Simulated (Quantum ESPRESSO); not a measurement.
# How the atoms sit in CdCu₂GeSe₄

CdCu₂GeSe₄ in the tetragonal space group I4̄2m; a = 5.836 Å and c = 11.236 Å. This is the relaxed structure, by PBE in Quantum ESPRESSO.

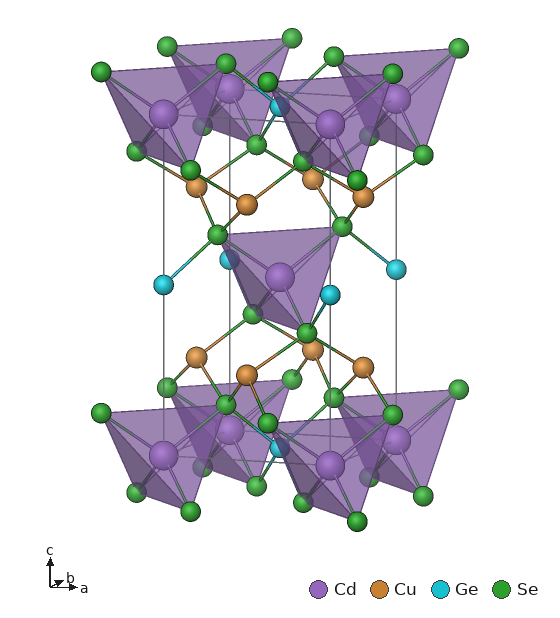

The Cd atoms sit inside the shaded polyhedra. The frame is the conventional cell. Atoms beyond the cell are drawn where they complete the neighbours of those inside.

Around each Cd lie four Se, at the corners of a tetrahedron, 2.69 Å away. Around each Cu lie four Se, at the corners of a tetrahedron, 2.43 Å away. Around each Ge lie four Se, at the corners of a tetrahedron, 2.45 Å away. No two CdSe₄ tetrahedra have an atom in common. The CuSe₄ tetrahedra share corners with one another. Each Se is bound to one Cd, two Cu and one Ge. The bonds link all atoms into one three-dimensional net.

The conventional cell holds 2 formula units in 382.7 Å³, which makes a density of 5.45 g/cm³.

Run time: 24 min on 4 MPI ranks of Arm Neoverse V1, shared host (Quantum ESPRESSO's pw.x, cell relaxation, PBE, CdCu2GeSe4, 8 atoms, k-mesh 6×6×6, cutoff 884.4 eV).

[This study's Quantum ESPRESSO runs used version 7.5.]
